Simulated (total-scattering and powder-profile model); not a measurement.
# Reading crystallite size from peak widths: PbBrF

PbBrF in the tetragonal space group P4/nmm, a = 4.180 Å and c = 7.590 Å. The lines were simulated for Cu Kα₁ and Kα₂ radiation with everything equal but the crystallites: large ones, ones of 12 nm and 5 nm, and ones with a microstrain of 0.4 %. The left panel shows the shape that the simulation gives one line, without its neighbours; the right one shows the widths of all lines. All widths are those of the Kα₁ line alone; the Kα₂ line beside it widens the peak that is measured.

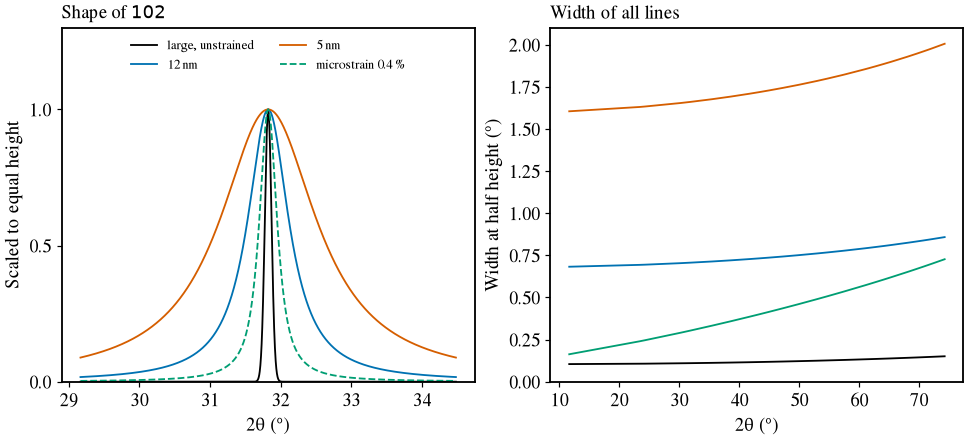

(102) at 31.8° is 0.110° wide for large, unstrained crystallites, which is the instrument's share, and 1.661° for crystallites of 5 nm. Scherrer's formula D = 0.9λ/(β cos θ), with the difference of 1.551° as β, gives 5.3 nm, close to the 5 nm put in. Microstrain, a spread of the lattice constants, broadens lines by 4ε tan θ and so acts most at high angles (0.163° to 0.727° wide over this range at 0.4 %), while the size broadens them by 1/cos θ, nearly evenly at low angles. That difference tells the two apart.
